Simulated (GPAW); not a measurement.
# Bands of CaC₂ along high-symmetry lines

CaC₂ (space group Immm, No. 71), with a = 3.790 Å, b = 4.887 Å and c = 5.360 Å. The plot shows bands computed with LDA in GPAW (a plane-wave cutoff of 600 eV). Dots are the computed points. Zero is the top of the valence band.

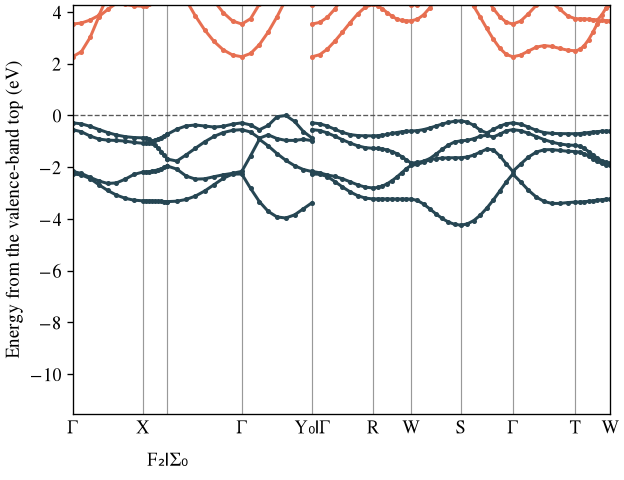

**Where on the path is the highest filled state?** Between Y₀ and Γ (about 38 % of the way from Y₀).

**Where does the lowest empty state lie?** At Γ.

**Is the gap on this path direct, and how large is it?** Indirect, 2.27 eV; the smallest vertical gap is 2.56 eV.

LDA as a rule gives too small a gap, so the measured one is probably larger. The structure is taken as given: this run doesn't tell whether it is the form that the compound takes at room conditions.

Wall times in the study that this comes from, which may hold more runs than are used here (GPAW, LDA, CaC2, 3 atoms, cutoff 600 eV), all on 4 MPI ranks of Arm Neoverse V2, shared host:

| run | k-mesh | wall time |
| --- | --- | --- |
| SCF | 8×8×8 | 16 s |
| bands | – | 11 s |

Each time is that of one step. Some steps read the files of earlier runs, which need not all be listed here.
